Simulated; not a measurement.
# Infrared spectrum of CSO from first principles

CSO (space group Cm, No. 8); a = 5.481 Å, b = 6.556 Å, c = 4.209 Å and β = 105.0°. The modes were computed with PBEsol by linear response (a plane-wave cutoff of 420 eV and 6 × 6 × 6 k-points), at the computed lattice constants. Each line is drawn with a width of 12 cm⁻¹, chosen for the plot; the lines are those of transverse modes, and the longitudinal ones of polar modes lie higher.

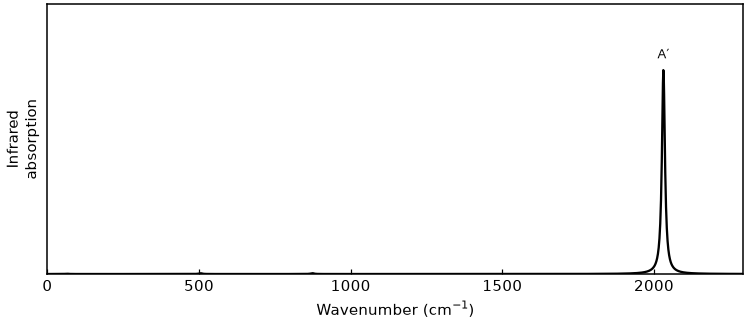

The primitive cell has three atoms, so there are 6 optical modes at the zone centre; they fall on six frequencies. Only the A′ mode at 2031.1 cm⁻¹ shows in the infrared spectrum. Away from the zone centre this structure has imaginary frequencies with PBEsol, so it isn't stable at this level.

| frequency (cm⁻¹) | modes | infrared (strongest = 100) |
| --- | --- | --- |
| 63.5 | 1 | 0.1 |
| 64.8 | 1 | 0.1 |
| 504.4 | 1 | 0.2 |
| 505.2 | 1 | 0.2 |
| 873.5 | 1 | 0.4 |
| 2031.1 | 1 | 100 |

Whether CSO takes this structure at room conditions isn't tested here.

The run (DFPT phonons, PBEsol, CSO, 3 atoms, k-mesh 6×6×6, cutoff 420 eV) took 32 s on 4 threads of Arm Neoverse V1, shared host.
